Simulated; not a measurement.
**YZn (Fm-3m): following an unstable mode**

Wanted: the energy along a soft mode of YZn (Fm-3m) and the structure at the end.

Method: DFT PBEsol, scalar-relativistic, plane waves, PAW; PAW set soft_1.

### 1. Set-up

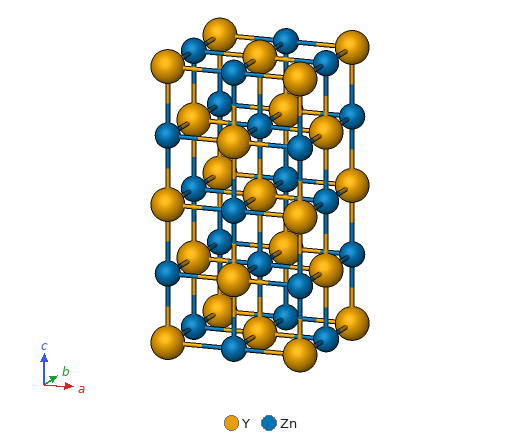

Start, viewed slightly off an axis; yttrium orange, zinc blue. 1×1×2 cells are drawn. This picture shows the conventional cell, with its axes. Some periodic images of atoms are drawn too.

Structure file:

```cif
data_structure
_symmetry_space_group_name_H-M 'P 1'
_symmetry_Int_Tables_number 1
_cell_length_a 4.1223
_cell_length_b 4.1223
_cell_length_c 4.1223
_cell_angle_alpha 60.000
_cell_angle_beta 60.000
_cell_angle_gamma 60.000
_cell_volume 49.53
loop_
_atom_site_label
_atom_site_type_symbol
_atom_site_fract_x
_atom_site_fract_y
_atom_site_fract_z
_atom_site_occupancy
Y1 Y 0.00000 0.00000 0.00000 1
Zn2 Zn 0.50000 0.50000 0.50000 1
```

### 2. Response at finite wavevector

The cell comes from relaxations at this level that are not shown. Stability and thermal properties need the whole zone. Linear response on a 4×4×4 q mesh gives force constants as far as a supercell of that size would.

Contents of input.yaml:

```yaml
crystal:
  lattice:
    - [0.0, 2.9149133251, 2.9149133251]
    - [2.9149133251, 0.0, 2.9149133251]
    - [2.9149133251, 2.9149133251, 0.0]
  atoms:
    - { symbol: "Y", position: [0.0, 0.0, 0.0] }
    - { symbol: Zn, position: [0.5, 0.5, 0.5] }
kpoints:
  mp_grid: { grid: [12, 12, 12] }
hamiltonian:
  xc: pbesol
  pseudopotentials: { kind: paw, paw: { folder: soft_1 }, xc_functional: pbe }
scf:
  occupations: { method: methfessel_paxton, width: 0.2 }
output:
  eigenvalues: true
phonons:
  method: dfpt
  qmesh: [4, 4, 4]
  temperatures: { t_max: 1000, t_step: 50 }
  qpath:
    path:
      - [[0.0, 0.0, 0.0], [0.5, 0.0, 0.5], [0.625, 0.25, 0.625]]
      - [[0.375, 0.375, 0.75], [0.0, 0.0, 0.0], [0.5, 0.5, 0.5], [0.5, 0.25, 0.75], [0.5, 0.0, 0.5]]
    npoints: 10
```

The run is started by

```
dft run input.yaml --threads 4 --pin off --max-ram 10240MiB --backend cpu --events-out ev --progress --plain --runs-dir out
```

Numbers of over 12 decimals in the logs are rounded to 6 here.

The program printed:

```text
Engine: dft, aarch64-unknown-linux-gnu
Pseudopotentials: kind: paw
Pseudopotential: Y, paw, valence charge 11, recommended cutoff 420 eV (normal), soft_1/Y.paw
Pseudopotential: Zn, paw, valence charge 12, recommended cutoff 420 eV (normal), soft_1/Zn.paw
Functional definition: PBEsol
  exchange = pbesol_x
  correlation = pbesol_c
Crystal: 2 atoms, lattice volume = 49.534 Å³
Basis set: ecut = 420 eV, 941 PW (Γ), exchange–correlation on 60×60×60 points (8 copies of the dense FFT grid, shifted against one another)
Bands: 16, of which v1, the nominal top of the filled ones, is band 12 counted from 1 (11 counted from 0)
Symmetry: 48 space group operations
k-points: 72 of 1728
Non-local potential: Y, projectors of the file, l = 0: 3, l = 1: 2, l = 2: 2, l = 3: 1
Non-local potential: Zn, projectors of the file, l = 0: 2, l = 1: 2, l = 2: 3, l = 3: 1
PAW form: soft (Blöchl's): semilocal exchange-correlation on the pseudo side does not see the compensation charge
PAW frozen core: Y, regenerated for the run's functional, and the local potential with it (the file was generated under x = pbe(κ = 0.804, μ = 0.219515), c = pbe(β = 0.066725))
PAW frozen core: Zn, regenerated for the run's functional, and the local potential with it (the file was generated under x = pbe(κ = 0.804, μ = 0.219515), c = pbe(β = 0.066725))
PAW one-centre angular grid: Y, 590 points (default); XC on 64 Gauss nodes
PAW one-centre angular grid: Zn, 590 points (default); XC on 64 Gauss nodes
Initial density: superposition of atomic densities (chi_scale 0.1, normalization cell, long waves kept (reshape's long-wave potential 0.00 eV rms))
Initial wavefunctions: pseudopotential atomic-orbital guess
Functional: x = pbesol(κ = 0.804, μ = 0.123457), c = pbesol(β = 0.046)
SCF iter   1: F=—  HF=-7076.818146 eV  |F-HF|=—  |Δ(HF+E_count)|=         —  Δρ=8.80e-2  dr2=2.95e0  ethr=3.10e-3  ⟨swp⟩=4.9  Hψ=6008  notcnv=0
preconditioner: auto → Kerker (q_TF=auto, 2.401 Å⁻¹)  [metal: Δε(μ)=0.002 eV  Ē_g=11.839 eV  σ=0.200 eV  W_gap=0.01  n_scr=14 (ndim 8)  ℏωp=24.2 eV  f_vac=0.000  D(μ)=2.15/eV (n_scr^D=14)]
SCF iter   2: F=—  HF=-7076.288757 eV  |F-HF|=—  |Δ(HF+E_count)|=   5.29e-1  S|Δr|=    0.00e0  Δρ=3.35e-2  dr2=1.90e-1  ethr=3.10e-3  ⟨swp⟩=2.1  Hψ=2592  notcnv=0  defer=7
SCF iter   3: F=—  HF=-7076.125488 eV  |F-HF|=—  |Δ(HF+E_count)|=   1.63e-1  S|Δr|=    0.00e0  Δρ=1.18e-2  dr2=1.10e-1  ethr=8.25e-4  ⟨swp⟩=2.0  Hψ=2555  notcnv=0  defer=7
SCF iter   4: F=—  HF=-7076.099871 eV  |F-HF|=—  |Δ(HF+E_count)|=   2.56e-2  S|Δr|=    0.00e0  Δρ=6.13e-3  dr2=1.26e-2  ethr=4.76e-4  ⟨swp⟩=2.0  Hψ=2089  notcnv=0  defer=7
SCF iter   5: F=—  HF=-7076.103324 eV  |F-HF|=—  |Δ(HF+E_count)|=   3.45e-3  S|Δr|=    0.00e0  Δρ=2.61e-3  dr2=1.93e-3  ethr=5.47e-5  ⟨swp⟩=2.0  Hψ=1749  notcnv=0  defer=7
SCF iter   6: F=—  HF=-7076.102859 eV  |F-HF|=—  |Δ(HF+E_count)|=   4.64e-4  S|Δr|=    0.00e0  Δρ=3.87e-4  dr2=6.64e-5  ethr=8.38e-6  ⟨swp⟩=2.0  Hψ=2021  notcnv=0  defer=7
SCF iter   7: F=—  HF=-7076.102849 eV  |F-HF|=—  |Δ(HF+E_count)|=   1.01e-5  S|Δr|=    0.00e0  Δρ=1.75e-4  dr2=9.77e-6  ethr=2.89e-7  ⟨swp⟩=1.7  Hψ=1229  notcnv=0  defer=7
SCF iter   8: F=—  HF=-7076.102848 eV  |F-HF|=—  |Δ(HF+E_count)|=   1.35e-6  S|Δr|=    0.00e0  Δρ=1.99e-5  dr2=1.28e-7  ethr=4.25e-8  ⟨swp⟩=2.0  Hψ=1553  notcnv=0  defer=7
SCF iter   9: F=—  HF=-7076.102848 eV  |F-HF|=—  |Δ(HF+E_count)|=   1.71e-7  S|Δr|=    0.00e0  Δρ=8.36e-7  dr2=2.12e-10  ethr=5.56e-10  ⟨swp⟩=2.0  Hψ=1678  notcnv=0  defer=7
SCF iter  10: F=-7076.102848 eV  HF=-7076.102848 eV  |F-HF|=1.82e-12  |Δ(HF+E_count)|=  1.44e-10  S|Δr|=    0.00e0  Δρ=1.58e-7  dr2=7.09e-12  ethr=1.00e-12  ⟨swp⟩=4.5  Hψ=6015  notcnv=0
SCF 1 converged in 10 iterations: F = -7076.102848 eV  dr2 = 7.09e-12
  greatest PAW one-centre occupation: 0.992 electrons in one spin orbital (limit 2), on the Y atom at site 0 (counted from 0), in its partial waves of l = 0
phonons: the bands overlap, so this run is a metal and interpolates without the dipole-dipole term. If the crystal is really an insulator or semiconductor, its LO-TO splitting is missing
NSCF: frozen V_eff on 72 k-points
NSCF: frozen V_eff on 163 k-points
DFPT response loops at q = (0, 0, 0) (fractional): preconditioner auto → Kerker (q_TF=auto, 2.401 Å⁻¹) (partly filled bands, converged f_vac=0.000); β = 1.00, the filter's whole step (`scf.mixing.beta` (0.50) is not read by the response loops under this deck's `scf.mixing.preconditioner`; to damp them name `kerker` or `kerker_dos`, under which they read `scf.mixing.beta`, and type it under 1.00, their step now; both keys bind the ground state too); Broyden in place of MSR1
NSCF: frozen V_eff on 1872 k-points
DFPT response loops at q = (0, 0, 0.25) (fractional): mixed as the last ones told, above
NSCF: frozen V_eff on 952 k-points
DFPT response loops at q = (0, 0, -0.5) (fractional): mixed as the last ones told, above
NSCF: frozen V_eff on 1020 k-points
DFPT response loops at q = (0, 0.25, 0.25) (fractional): mixed as the last ones told, above
NSCF: frozen V_eff on 3456 k-points
DFPT response loops at q = (0, 0.25, -0.5) (fractional): mixed as the last ones told, above
NSCF: frozen V_eff on 1872 k-points
DFPT response loops at q = (0, 0.25, -0.25) (fractional): mixed as the last ones told, above
NSCF: frozen V_eff on 560 k-points
DFPT response loops at q = (0, -0.5, -0.5) (fractional): mixed as the last ones told, above
NSCF: frozen V_eff on 1020 k-points
DFPT response loops at q = (0.25, -0.5, -0.25) (fractional): mixed as the last ones told, above
SCF converged after 10 iterations
Stability not checked: this state was not tested for a lower state beside it, because cold or Methfessel-Paxton smearing, or corrected tetrahedra, fill the levels in a way that the test cannot read (fill_not_monotonic; see scf.lower_state_search)
Free energy (F): -7076.102848 eV
Harris-Foulkes:  -7076.102848 eV  (|F-HF|=1.82e-12)
Internal energy: -7076.103072 eV  (E = F + TS)
E sigma→0 (E₀):  -7076.102904 eV
Entropy (-TS):   0.000224 eV (0.112 meV/atom)
Fermi energy:    9.061016 eV
--- Per-component energies (eV) ---
  E_band       = -95.731896
  E_kinetic    = 463.362308
  E_local      = -2612.870070  (includes V_loc(G=0)·N_el)
  E_nonlocal   = 843.522066
  E_hartree    = 959.716362
  E_xc         = -254.873795
  E_vxc        = -256.023286  (∫ρ·V_xc dr)
  E_paw        = -4620.102003  (= ΣΔE_a)
  E_vpaw       = -453.155302  (= ΣTr[D̂ρ^β])
  E_aug_tail   = -0.000221  (compensation charges beyond the density's cutoff)
  E_ewald      = -1855.803849
  E_core_change = 0.946129  (= ΣΔE_core)
  E_smearing   = 0.000224  (= −TS)
  E_closure    = 0.000000  (closes the sum)
  Σ components = -7076.102848   (vs F -7076.102848, Δ=0.00e0)
--- Band table (eV; the first three rows and the last of 72) ---
  k-point 0: bands = [... 8 lower, 1.8877, 2.4518, 10.7636, 10.7636, 10.7636, 11.8484, 11.8484, 14.1806]
  k-point 1: bands = [... 8 lower, 1.8933, 2.5640, 10.5168, 10.7635, 10.7635, 11.5793, 11.5793, 13.9236]
  k-point 2: bands = [... 8 lower, 1.9086, 2.8944, 9.8596, 10.5139, 10.5139, 11.4122, 11.4122, 13.4758]
  k-point 71: bands = [... 8 lower, 2.0111, 5.2571, 8.4477, 8.4477, 9.0287, 12.9229, 12.9229, 13.2213]
--- Phonons (Γ-DFPT): 2 representative perturbations + reference (Σ response iterations 7) ---
  ASR residual: 1.303e-4 → 0.000e0 eV/Å²; symmetrization residual: 3.740e-6 eV/Å²
  ASR residual per site (eV/Å²): 2.13e-5 1.30e-4
  Γ frequencies (cm⁻¹): 0.00 0.00 0.00 155.59 155.59 155.59
--- Phonons (arbitrary-q DFPT): 8 irreducible q on the 4×4×4 mesh ---
  q = [0.0000, 0.0000, 0.0000] (star 1, of the zone-centre solve; hermiticity 2.23e-6, symmetrization 2.24e-12): -0.00 0.00 0.00 155.59 155.59 155.59
  q = [0.0000, 0.0000, 0.2500] (star 8, 2 solved perturbations on 936 of 1728 k-point pairs; hermiticity 1.64e-6, symmetrization 5.95e-13): 68.07 68.07 70.61 144.65 144.65 147.83
  q = [0.0000, 0.0000, -0.5000] (star 4, 2 solved perturbations on 476 of 1728 k-point pairs; hermiticity 8.82e-14, symmetrization 3.24e-13): 107.22 107.22 112.31 120.31 125.97 125.97
  q = [0.0000, 0.2500, 0.2500] (star 6, 4 solved perturbations in 1608 linear systems a pass and spin channel, the states on 510 of 1728 k-point pairs; hermiticity 3.00e-6, symmetrization 1.96e-13): -41.43 -41.43 105.21 133.13 159.28 159.28
  q = [0.0000, 0.2500, -0.5000] (star 24, 4 solved perturbations in 5328 linear systems a pass and spin channel, the states on 1728 of 1728 k-point pairs; hermiticity 2.77e-6, symmetrization 1.30e-13): 26.00 36.75 40.81 153.94 155.90 163.37
  q = [0.0000, 0.2500, -0.2500] (star 12, 4 solved perturbations in 2892 linear systems a pass and spin channel, the states on 936 of 1728 k-point pairs; hermiticity 1.39e-6, symmetrization 1.95e-13): -61.32 100.50 112.72 130.94 132.77 166.66
  q = [0.0000, -0.5000, -0.5000] (star 3, 4 solved perturbations in 886 linear systems a pass and spin channel, the states on 280 of 1728 k-point pairs; hermiticity 1.51e-6, symmetrization 7.36e-13): -64.07 -64.07 -62.51 167.25 167.25 175.02
  q = [0.2500, -0.5000, -0.2500] (star 6, 4 solved perturbations in 1544 linear systems a pass and spin channel, the states on 510 of 1728 k-point pairs; hermiticity 5.02e-7, symmetrization 2.81e-13): -70.46 -70.46 104.65 123.33 167.30 167.30
  sum rule: each row above includes the acoustic sum rule's correction from the zone centre's row sums; it moved no ω² by more than (0.74 cm⁻¹)²
  mesh force constants: q→R imaginary residual 7.87e-18; ASR residual 1.303e-4 → 0.000e0 eV/Å²; symmetrization residual 6.217e-15 eV/Å²
  interpolated dispersion: 62 rows × 6 modes
  density of states and harmonic sums: on the 20×20×20 q-mesh, interpolated from the force constants of a 4×4×4 supercell (no non-analytic term)
  largest difference from the sums on the solved wave vectors: F 1.08e-1 eV, S 1.40e-4 and C_V 3.29e-5 eV/K
  zero-point energy: 0.036712 eV/cell   skipped modes (ω ≤ 0): 295, of them read as no rigid motion or as one in doubt: 292 (1.117e0 modes/cell left out, lowest -70.46 cm⁻¹)   left out of the sums: 1.86e-1 of the cell's modes: C_V's classical limit lies that fraction below 3 k_B per atom; for a crystal, a wire or a layer, F and S can be off by more, and a phonons.interpolated_qmesh denser along its periods is the remedy for the sampling
```

Elapsed: 5.8 min, on 4 threads of Arm Neoverse V1, shared host; peak memory 3.3 GiB.

This step gave:

```
volume per atom                                         : 24.77 Å³
gap on the k-mesh                                       : 0 eV
sum-rule residual before enforcement                    : 1.30e-4 eV/Å²
lowest frequency on the path                            : -70.48 cm⁻¹
point group                                             : m-3m
highest frequency on the path or at a solved wavevector : 175.0 cm⁻¹
highest optical mode at the zone centre (no LO-TO term) : 155.6 cm⁻¹
lowest optical zone-centre mode                         : 155.6 cm⁻¹
lowest mode on the q mesh (acoustic modes at Γ apart)   : -70.46 cm⁻¹
```

Frequencies (cm⁻¹) solved at each irreducible wavevector; negative means imaginary. Frequencies by wavevector, by row:

| q in reciprocal lattice units | star | mode 1 | mode 2 | mode 3 | mode 4 | mode 5 | mode 6 |
| --- | --- | --- | --- | --- | --- | --- | --- |
| 0 0 0 | 1 | 0 | 0 | 0 | 155.6 | 155.6 | 155.6 |
| 0 0 0.25 | 8 | 68.1 | 68.1 | 70.6 | 144.7 | 144.7 | 147.8 |
| 0 0 -0.5 | 4 | 107.2 | 107.2 | 112.3 | 120.3 | 126 | 126 |
| 0 0.25 0.25 | 6 | -41.4 | -41.4 | 105.2 | 133.1 | 159.3 | 159.3 |
| 0 0.25 -0.5 | 24 | 26 | 36.8 | 40.8 | 153.9 | 155.9 | 163.4 |
| 0 0.25 -0.25 | 12 | -61.3 | 100.5 | 112.7 | 130.9 | 132.8 | 166.7 |
| 0 -0.5 -0.5 | 3 | -64.1 | -64.1 | -62.5 | 167.2 | 167.2 | 175 |
| 0.25 -0.5 -0.25 | 6 | -70.5 | -70.5 | 104.7 | 123.3 | 167.3 | 167.3 |

Interpolated from a 4×4×4 q mesh. The phonon branches at the labelled points (cm⁻¹):

| point | branch 1 | branch 2 | branch 3 | branch 4 | branch 5 | branch 6 |
| --- | --- | --- | --- | --- | --- | --- |
| Γ | 0 | 0 | 0 | 156 | 156 | 156 |
| X | -64 | -64 | -62 | 167 | 167 | 175 |
| U | -67 | 18 | 33 | 156 | 157 | 171 |
| jump to K | -67 | 18 | 33 | 156 | 157 | 171 |
| Γ | 0 | 0 | 0 | 156 | 156 | 156 |
| L | 107 | 107 | 112 | 120 | 126 | 126 |
| W | -70 | -70 | 105 | 123 | 167 | 167 |
| X | -64 | -64 | -62 | 167 | 167 | 175 |

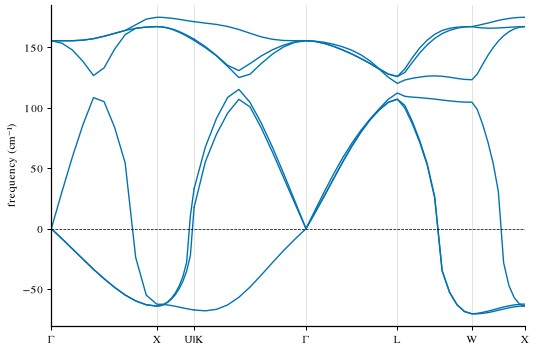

Phonon branches along the path.

Symmetry leaves 8 wavevectors to solve. The lowest mode among them, the acoustic zeros apart, lies at q = (0.25, -0.5, -0.25) and is imaginary, 70.5i cm⁻¹, so the energy falls along it.

### 3. The mode frozen in, largest atomic shift 0 Å

The mode followed lies at q = (0, -0.5, -0.5) with frequency 64.1i cm⁻¹ and is 2-fold degenerate, one of the unstable modes though not the softest. At small amplitude the distorted cell has space group no. 59 by a symmetry search on the positions. The undistorted cell that holds it gives the zero of energy on the same k mesh.

System of this step: YZn. It takes space group Fm-3m (No. 225, cubic). Conventional cell: a = 5.830 Å, b = 5.830 Å, c = 5.830 Å, α = 90.00°, β = 90.00°, γ = 90.00°. Y has 6 Zn at 2.91 Å nearest. Nearest to Zn lie 6 Y at 2.91 Å. Farther neighbours are not listed.

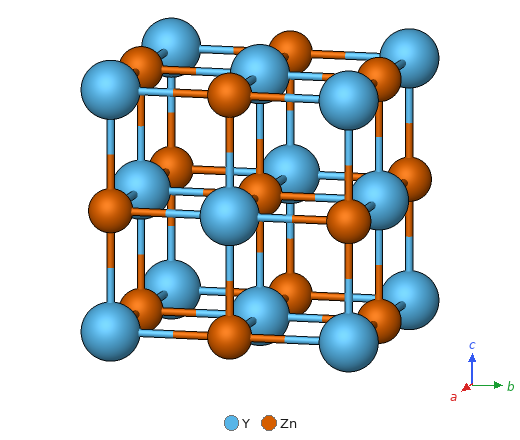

The cell of this step (yttrium blue, zinc orange). Some periodic images of atoms are drawn too.

input.yaml, the sections that differ from step 2:

```yaml
crystal:
  lattice:
    - [0.0, -2.9149133251, -2.9149133251]
    - [0.0, 2.9149133251, -2.9149133251]
    - [5.8298266502, 0.0, 0.0]
  atoms:
    - { symbol: "Y", position: [0.5, 0.5, 0.5] }
    - { symbol: "Y", position: [0.0, 0.0, 0.0] }
    - { symbol: Zn, position: [0.5, 0.5, 0.0] }
    - { symbol: Zn, position: [0.0, 0.0, 0.5] }
kpoints:
  mp_grid: { grid: [10, 10, 8] }
output:
  forces: true
  stress: true
  eigenvalues: true
# hamiltonian, scf: as in step 2
# phonons: removed
```

The program printed:

```text
[...]
Crystal: 4 atoms, lattice volume = 99.069 Å³
Basis set: ecut = 420 eV, 1923 PW (Γ), exchange–correlation on 60×60×80 points (8 copies of the dense FFT grid, shifted against one another)
Bands: 28, of which v1, the nominal top of the filled ones, is band 23 counted from 1 (22 counted from 0)
Symmetry: 32 space group operations
[...]
k-points: 105 of 800
[...]
k-point 0: bands = [... 19 lower, 4.7383, 8.2682, 9.1112, 10.7635, 10.7636, 10.7636, 11.6292, 11.6292, ... 1 higher]
  k-point 1: bands = [... 19 lower, 4.6857, 8.1945, 9.1550, 10.6662, 10.7360, 10.7360, 11.3709, 11.4659, ... 1 higher]
  k-point 2: bands = [... 19 lower, 4.4963, 8.1204, 9.2849, 10.4155, 10.4425, 10.6826, 10.6826, 11.1600, ... 1 higher]
  k-point 104: bands = [... 19 lower, 5.2566, 8.4476, 8.4476, 8.4476, 8.4476, 9.0286, 9.0286, 12.9228, ... 1 higher]
[key lines of the parts left out:]
SCF converged after 9 iterations
Free energy (F): -14152.206217 eV
Fermi energy:    9.063146 eV
P = ⅓ Tr σ = -0.0212 GPa (-0.212 kbar)
```

Run time: 4.6 s. Hardware: 4 threads; peak memory 0.53 GiB; 18 s of CPU time.

Numbers from this step:

| Item | Value |
| --- | --- |
| pressure | -0.02125 GPa |
| energy from the undistorted cell | 0 meV/atom |

The run ends at a pressure of -0.02 GPa.

### 4. The mode frozen in, largest atomic shift 0.45 Å

The atoms are moved along the unstable eigenvector, the largest shift by 0.45 Å, with the cell fixed.

input.yaml, the sections that differ from step 3:

```yaml
crystal:
  lattice:
    - [0.0, -2.9149133251, -2.9149133251]
    - [0.0, 2.9149133251, -2.9149133251]
    - [5.8298266502, 0.0, 0.0]
  atoms:
    - { symbol: "Y", position: [0.5841279174, 0.5, 0.5] }
    - { symbol: "Y", position: [-0.0841279174, 0.0, 0.0] }
    - { symbol: Zn, position: [0.3908379029, 0.5, 0.0] }
    - { symbol: Zn, position: [0.1091620971, 0.0, 0.5] }
# kpoints, hamiltonian, scf, output: as in step 3
```

The program printed:

```text
[...]
Crystal: 4 atoms, lattice volume = 99.069 Å³
Basis set: ecut = 420 eV, 1923 PW (Γ), exchange–correlation on 60×60×80 points (8 copies of the dense FFT grid, shifted against one another)
Bands: 28, of which v1, the nominal top of the filled ones, is band 23 counted from 1 (22 counted from 0)
Symmetry: 8 space group operations
[...]
k-points: 180 of 800
[...]
k-point 0: bands = [... 19 lower, 5.0229, 8.1657, 9.1245, 10.1169, 10.5595, 11.0520, 11.2752, 11.4650, ... 1 higher]
  k-point 1: bands = [... 19 lower, 4.9295, 8.1654, 9.1602, 10.0445, 10.5633, 11.0581, 11.0595, 11.4278, ... 1 higher]
  k-point 2: bands = [... 19 lower, 4.6432, 8.2587, 9.2548, 9.8679, 10.5246, 10.5877, 11.1127, 11.2653, ... 1 higher]
  k-point 179: bands = [... 19 lower, 5.2795, 8.4920, 8.4920, 8.7278, 8.7278, 9.2204, 9.2204, 12.3731, ... 1 higher]
[key lines of the parts left out:]
SCF converged after 8 iterations
Free energy (F): -14152.370373 eV
Fermi energy:    9.123593 eV
P = ⅓ Tr σ = -1.6622 GPa (-16.622 kbar)
```

The job ended after 7.8 s (4 threads; peak memory 0.65 GiB; 30 s of CPU time).

This step gave:

- pressure: -1.662 GPa
- energy from the undistorted cell: -40.83 meV/atom

The energy, extrapolated to zero smearing, is -40.83 meV/atom against the undistorted cell.

The run ends at a pressure of -1.66 GPa, with forces up to 0.25 eV/Å.

### 5. Energy along the mode, all amplitudes (two of the runs are shown above)

An imaginary frequency means negative curvature, so the energy should fall and then rise again as anharmonic terms take over.

Numbers from this step:

- depth at the lowest point sampled: 40.83 meV/atom
- largest atomic shift at that point: 0.45 Å

Table of energy from the parent by largest atomic shift:

| largest atomic shift (Å) | energy from the parent (meV/atom) |
| --- | --- |
| 0.000 | 0 |
| 0.040 | -0.685 |
| 0.080 | -2.74 |
| 0.140 | -8.19 |
| 0.220 | -18.2 |
| 0.320 | -30.7 |
| 0.450 | -40.8 |
| 0.600 | -37.1 |

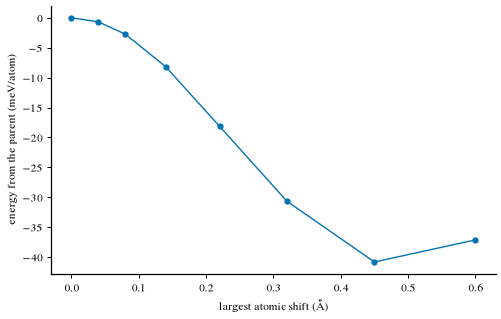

Energy from the parent against largest atomic shift.

Displacement at unit largest shift by atom:

| atom | x (Å) | y (Å) | z (Å) | size |
| --- | --- | --- | --- | --- |
| Y1 | 0.000 | -0.545 | -0.545 | 0.771 |
| Y2 | 0.000 | 0.545 | 0.545 | 0.771 |
| Zn3 | 0.000 | 0.707 | 0.707 | 1.000 |
| Zn4 | 0.000 | -0.707 | -0.707 | 1.000 |

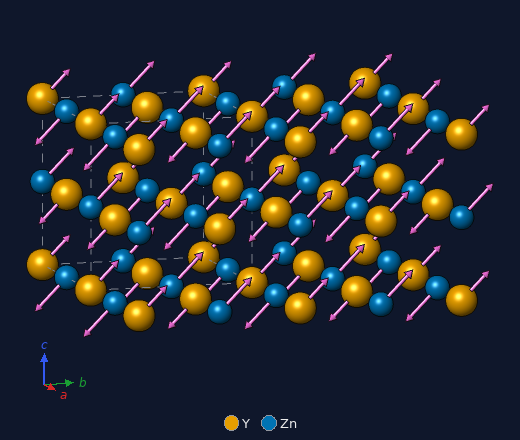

Displacement at unit largest shift as arrows, the longest 1.000 Å. 2×2×1 conventional cells are drawn. Some periodic images of atoms are drawn too.

The lowest of the steps tried is at 0.45 Å, 40.8 meV/atom below the parent; the bottom of the well need not coincide with a step.

[end of part 1 of 2]

[Logs are printed without paths, hosts, clocks, repeated set-up lines and the standing remarks that a program may print on its own settings, such as how far it seeks lower states.]

[Hosts, paths, dates, database ids (printed as entryN), source tags and the programs' standing remarks are cut or masked in the printed files.]
